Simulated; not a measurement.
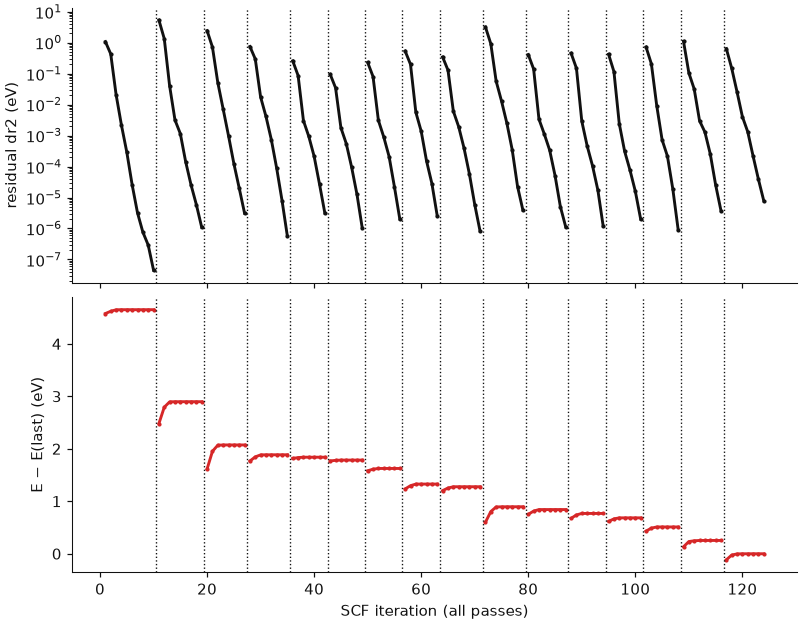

The plot shows the SCF iterations of a calculation: density residual dr2, Harris–Foulkes energy less its last value. Each stretch between dotted lines is the SCF of one geometry step of a relaxation. The starting density is a sum of atomic densities corrected by a trained network.

Al$_{15}$Si$_{16}$C$_{16}$ (interface cell, 47 atoms in the cell); DFT PBE, scalar-relativistic, plane waves, PAW; cutoff 420 eV, 6×6×2 k-mesh, Gaussian smearing of 0.1 eV.

**How did this run end?**

It did not finish: the time limit cut it off after 124 iterations in all. There are 16 passes, of 7 to 10 iterations. In pass 16, the residual is still falling at the last step (down to 8 × 10⁻⁶).

Time and hardware: the PBE cell relaxation behind this was stopped at its time limit after 33 min of wall time on 4 threads of Intel Xeon at 2.7 GHz. Shared host; development build.
